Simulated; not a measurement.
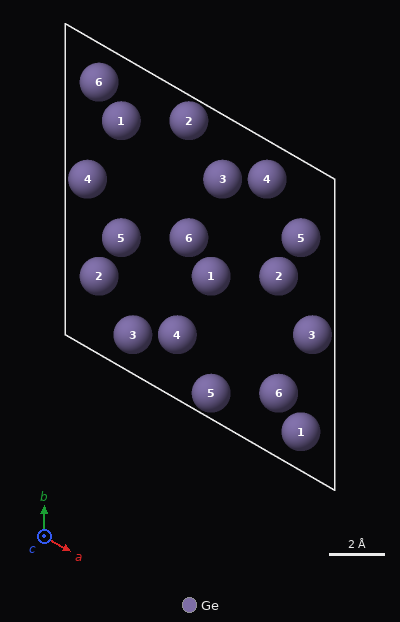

*The structure (spheres-only view of the cell 3 times as large as that of the calculation, set on its symmetry axes, along the c axis; atoms are numbered from 1 in the order of the input).*

**Run report: Ge, single-point calculation**

- system: Ge (R-3m, 6 atoms in the cell)
- method: DFT, PBE, plane waves, PAW, no spin polarisation

The structure was made by a generator, so it may or may not be a known phase. Figures and captions count atoms from 1; the log counts them from 0 in places.

### Input file
```yaml
crystal:
  lattice:
    - [5.6686230146, 3.2727810234, 1.3000204467]
    - [-5.6686230146, 3.2727810234, 1.3000204467]
    - [0.0, -6.5455620468, 1.3000204467]
  atoms:
    - { symbol: Ge, position: [0.8074894119, 0.1835812191, 0.8074894119] }
    - { symbol: Ge, position: [0.1925105881, 0.1925105881, 0.8164187809] }
    - { symbol: Ge, position: [0.1835812191, 0.8074894119, 0.8074894119] }
    - { symbol: Ge, position: [0.8164187809, 0.1925105881, 0.1925105881] }
    - { symbol: Ge, position: [0.8074894119, 0.8074894119, 0.1835812191] }
    - { symbol: Ge, position: [0.1925105881, 0.8164187809, 0.1925105881] }
basis:
  ecutwfc: 420
kpoints:
  mp_grid: { grid: [12, 12, 12] }
hamiltonian:
  xc: pbe
scf:
  occupations: { method: gaussian, width: 0.1 }
  initial_density: { chi_scale: 0.3 }
output:
  forces: true
  eigenvalues: true
  stress: true
```

Launched with:
```bash
dft run input.yaml --threads 1 --pin off --max-ram 2560MiB --backend cpu --events-out ev --progress --plain --runs-dir out
```

### What the program printed
```
Engine: dft, aarch64-unknown-linux-gnu
Pseudopotentials: kind: paw
Pseudopotential: Ge, paw, valence charge 14, recommended cutoff 420 eV (normal), Ge.paw
Functional definition: PBE
  parameter kappa = 0.804
  parameter beta = 0.06672455060314922
  exchange = pbe_x(kappa = kappa, mu = beta*pi^2/3)
  correlation = pbe_c(beta = beta)
Crystal: 6 atoms, lattice volume = 144.709 Å³
Basis set: ecut = 420 eV, 2813 PW (Γ), exchange–correlation on 90×90×90 points (8 copies of the dense FFT grid, shifted against one another)
Bands: 51, of which v1, the nominal top of the filled ones, is band 42 counted from 1 (41 counted from 0)
Symmetry: 12 space group operations
Space group: R-3m (ITA 166), of the structure as read, at distance tolerance 5.3e-5 Å
k-points: 189 of 1728
Non-local potential: Ge, projectors of the file, l = 0: 2, l = 1: 2, l = 2: 3, l = 3: 1
PAW form: soft (Blöchl's): semilocal exchange-correlation on the pseudo side does not see the compensation charge
PAW one-centre angular grid: Ge, 590 points (default); XC on 64 Gauss nodes
Initial density: superposition of atomic densities (chi_scale 0.3, normalization cell)
Initial wavefunctions: pseudopotential atomic-orbital guess
Functional: x = pbe(κ = 0.804, μ = 0.2195149727645171), c = pbe(β = 0.06672455060314922)
SCF iter   1: F=—  HF=-25768.967651 eV  |F-HF|=—  |Δ(HF+E_count)|=         —  Δρ=2.91e-2  dr2=1.15e0  ethr=3.10e-3  ⟨swp⟩=6.1  Hψ=34021  notcnv=0  defer=3
preconditioner: auto → LDOS  [metal: Δε(μ)=0.013 eV  Ē_g=22.136 eV  σ=0.100 eV  W_gap=0.07  n_scr=42 (ndim 8)  ℏωp=28.3 eV  f_vac=0.044  D(μ)=1.62/eV (n_scr^D=6)  β→1.0]
SCF iter   2: F=—  HF=-25768.870715 eV  |F-HF|=—  |Δ(HF+E_count)|=   9.69e-2  Δρ=8.53e-3  dr2=1.57e-1  ethr=1.37e-3  ⟨swp⟩=4.0  Hψ=20837  notcnv=0  defer=561
SCF iter   3: F=—  HF=-25768.832904 eV  |F-HF|=—  |Δ(HF+E_count)|=   3.78e-2  Δρ=3.85e-3  dr2=3.70e-2  ethr=1.86e-4  ⟨swp⟩=2.1  Hψ=18173  notcnv=0  defer=561
SCF iter   4: F=—  HF=-25768.819179 eV  |F-HF|=—  |Δ(HF+E_count)|=   1.37e-2  Δρ=1.38e-3  dr2=4.69e-3  ethr=4.40e-5  ⟨swp⟩=2.0  Hψ=17190  notcnv=0  defer=561
SCF iter   5: F=—  HF=-25768.817579 eV  |F-HF|=—  |Δ(HF+E_count)|=   1.60e-3  Δρ=2.76e-4  dr2=1.64e-4  ethr=5.58e-6  ⟨swp⟩=2.9  Hψ=16394  notcnv=0  defer=561
SCF iter   6: F=—  HF=-25768.817546 eV  |F-HF|=—  |Δ(HF+E_count)|=   3.31e-5  Δρ=4.13e-5  dr2=6.41e-6  ethr=1.95e-7  ⟨swp⟩=2.0  Hψ=17023  notcnv=0  defer=561
SCF iter   7: F=—  HF=-25768.817360 eV  |F-HF|=—  |Δ(HF+E_count)|=   1.86e-4  Δρ=1.27e-5  dr2=2.18e-7  ethr=7.64e-9  ⟨swp⟩=2.0  Hψ=17358  notcnv=0  defer=561
SCF iter   8: F=-25768.817360 eV  HF=-25768.817360 eV  |F-HF|=7.94e-9  |Δ(HF+E_count)|=   2.36e-7  Δρ=1.72e-6  dr2=4.62e-9  ethr=1.19e-10  ⟨swp⟩=9.4  Hψ=37385  notcnv=0
SCF 1 converged in 8 iterations: F = -25768.817360 eV  dr2 = 4.62e-9
  greatest PAW one-centre occupation: 0.998 electrons in one spin orbital (limit 2), on the Ge atom at site 4 (counted from 0), in its partial waves of l = 2
```

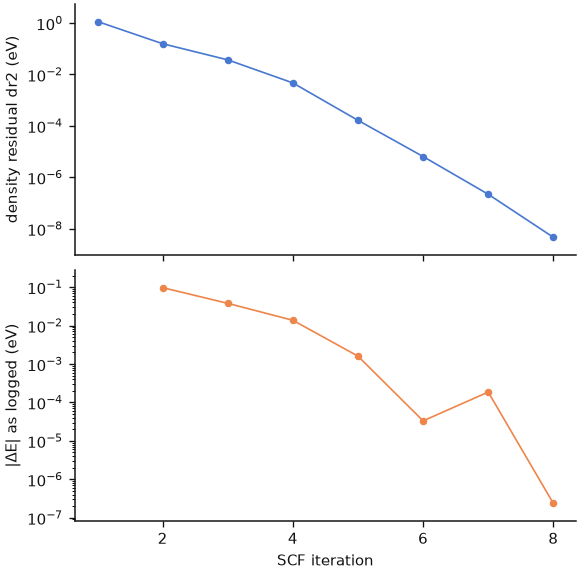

*Convergence of the self-consistent field: density residual dr2 and size of the energy change against the SCF iteration.*

The residual falls at every step.

```
SCF converged after 8 iterations
Free energy (F): -25768.817360 eV
Harris-Foulkes:  -25768.817360 eV  (|F-HF|=7.94e-9)
Internal energy: -25768.808433 eV  (E = F + TS)
E sigma→0 (E₀):  -25768.812897 eV
Entropy (-TS):   -0.008927 eV (-1.488 meV/atom)
Fermi energy:    7.317443 eV
--- Per-component energies (eV) ---
  E_band       = -957.177305
  E_kinetic    = 663.529875
  E_local      = -15263.152427  (includes V_loc(G=0)·N_el)
  E_nonlocal   = 2505.690059
  E_hartree    = 6694.620338
  E_xc         = -451.168952
  E_vxc        = -384.445417  (∫ρ·V_xc dr)
  E_paw        = -12114.026539  (= ΣΔE_a)
  E_vpaw       = -1868.043695  (= ΣTr[D̂ρ^β])
  E_aug_tail   = 0.002026  (compensation charges beyond the density's cutoff)
  E_ewald      = -7804.302812
  E_smearing   = -0.008927  (= −TS)
  E_closure    = -0.000000  (closes the sum)
  Σ components = -25768.817360   (vs F -25768.817360, Δ=0.00e0)
--- Forces (eV/Å), atoms counted from 1 ---
  atom   1  Ge    -0.00232332     0.00134137    -0.00431647
  atom   2  Ge     0.00000000     0.00268274     0.00431647
  atom   3  Ge     0.00232332     0.00134137    -0.00431647
  atom   4  Ge    -0.00232332    -0.00134137     0.00431647
  atom   5  Ge    -0.00000000    -0.00268274    -0.00431647
  atom   6  Ge     0.00232332    -0.00134137     0.00431647
  max |Σ_I F_I| component: 1.52e-17 eV/Å
--- Stress (GPa, compression-positive) ---
        0.010913       0.000000      -0.000000
        0.000000       0.010913       0.000000
       -0.000000       0.000000       0.000458
  P = ⅓ Tr σ = 0.0074 GPa (0.074 kbar)
--- Band table (eV; the first three rows and the last of 189) ---
  k-point 0: bands = ["-17.0737", "-17.0488", "-17.0483", "-17.0483", "-17.0022", "-16.9976", "-16.9976", "-16.9906", "-16.9906", "-16.9604", "-16.9604", "-16.9334", "-16.9165", "-16.9165", "-16.8859", "-16.8858", "-16.8801", "-16.8801", "-16.8387", "-16.8261", "-16.8261", "-16.8128", "-16.8118", "-16.8118", "-16.8011", "-16.8011", "-16.7541", "-16.7434", "-16.7434", "-16.7180", "-4.6438", "-1.7075", "-1.7075", "-0.1589", "-0.1589", "2.5316", "4.4542", "6.2798", "6.2798", "6.4266", "7.7398", "7.7398", "7.9769", "9.4315", "9.4315", "10.5624", "11.1626", "11.1626", "12.9992", "12.9992", "13.0394"]
  k-point 1: bands = ["-17.0729", "-17.0493", "-17.0484", "-17.0462", "-17.0044", "-17.0036", "-17.0013", "-16.9827", "-16.9818", "-16.9589", "-16.9582", "-16.9305", "-16.9184", "-16.9175", "-16.8895", "-16.8836", "-16.8802", "-16.8779", "-16.8421", "-16.8302", "-16.8281", "-16.8140", "-16.8089", "-16.8079", "-16.8032", "-16.8018", "-16.7552", "-16.7445", "-16.7437", "-16.7191", "-4.5769", "-1.6877", "-1.6689", "-0.1471", "-0.1201", "2.6224", "4.4473", "5.6631", "5.8936", "5.9757", "7.6180", "7.6472", "8.3909", "9.9397", "10.0871", "10.4707", "11.1757", "11.2042", "12.6009", "12.6149", "12.8714"]
  k-point 2: bands = ["-17.0704", "-17.0486", "-17.0484", "-17.0420", "-17.0118", "-17.0103", "-16.9986", "-16.9705", "-16.9702", "-16.9526", "-16.9520", "-16.9238", "-16.9230", "-16.9204", "-16.8931", "-16.8824", "-16.8810", "-16.8740", "-16.8505", "-16.8370", "-16.8335", "-16.8126", "-16.8094", "-16.8094", "-16.8018", "-16.8015", "-16.7586", "-16.7472", "-16.7447", "-16.7222", "-4.3783", "-1.6212", "-1.5666", "-0.1216", "-0.0315", "2.8901", "4.1953", "4.7136", "5.1897", "5.3391", "7.2983", "7.3765", "8.9345", "9.9907", "10.4971", "11.0960", "11.3283", "11.4054", "12.2729", "12.5445", "12.9035"]
  k-point 188: bands = ["-17.0572", "-17.0572", "-17.0481", "-17.0082", "-16.9972", "-16.9972", "-16.9815", "-16.9693", "-16.9693", "-16.9659", "-16.9290", "-16.9290", "-16.9251", "-16.8893", "-16.8893", "-16.8843", "-16.8843", "-16.8675", "-16.8675", "-16.8362", "-16.8260", "-16.8231", "-16.8231", "-16.8079", "-16.8059", "-16.8059", "-16.8052", "-16.7639", "-16.7392", "-16.7392", "-2.1858", "-2.1858", "-1.7245", "-0.0868", "-0.0868", "1.2464", "4.7443", "4.8333", "4.8333", "5.6468", "5.9037", "5.9037", "6.5349", "9.5758", "9.5758", "9.6761", "9.6761", "12.2206", "12.2206", "12.3674", "12.3674"]
```

### Summary

- outcome: converged
- space group (tolerance 0.01 Å): R-3m (166)
- electrons treated: 84
- free energy: −25768.8174 eV
- Fermi energy: 7.317 eV
- gap on the k-point mesh: none (metallic)
- pressure: 0.01 GPa
- largest force (length of the vector): 0.005 eV/Å
- hardware: 1 thread of Arm Neoverse V1, 24 GiB of memory available, shared host
- wall time: 83 s
- peak memory: 1 GiB

Settings chosen away from the usual ones: scf.initial_density.chi_scale set to 0.3.
